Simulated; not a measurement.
# The band structure of AgBr

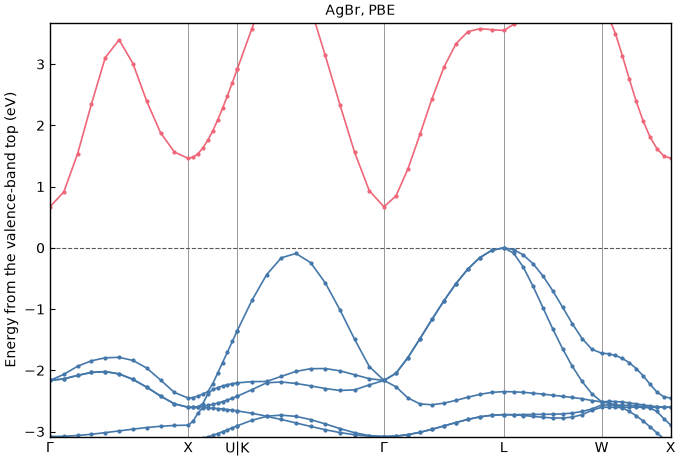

AgBr, cubic, space group Fm3̄m (No. 225); a = 5.623 Å. These bands were calculated with the PBE functional (a plane-wave cutoff of 420 eV and 12 × 12 × 12 k-points). Dots are the computed points. Zero is the top of the valence band.

On the lines shown, the highest filled state is at L, the lowest empty one at Γ. The gap between them is 0.67 eV and indirect; the smallest vertical gap is 2.84 eV, at Γ. PBE as a rule gives too small a gap, so the measured one is probably larger. Spin–orbit coupling isn't included.

| point | highest filled (eV) | lowest empty (eV) | difference (eV) |
| --- | --- | --- | --- |
| Γ | −2.17 | 0.67 | 2.84 |
| X | −2.45 | 1.46 | 3.91 |
| U | −1.36 | 2.92 | 4.27 |
| K | −1.36 | 2.92 | 4.27 |
| L | 0.00 | 3.55 | 3.55 |
| W | −1.72 | 3.88 | 5.60 |

Some of these levels lie outside the frame of the plot.

Run time: 1.8 s on 4 threads of Arm Neoverse V2, shared host (SCF and bands, PBE, AgBr, 2 atoms, k-mesh 12×12×12, cutoff 420 eV).
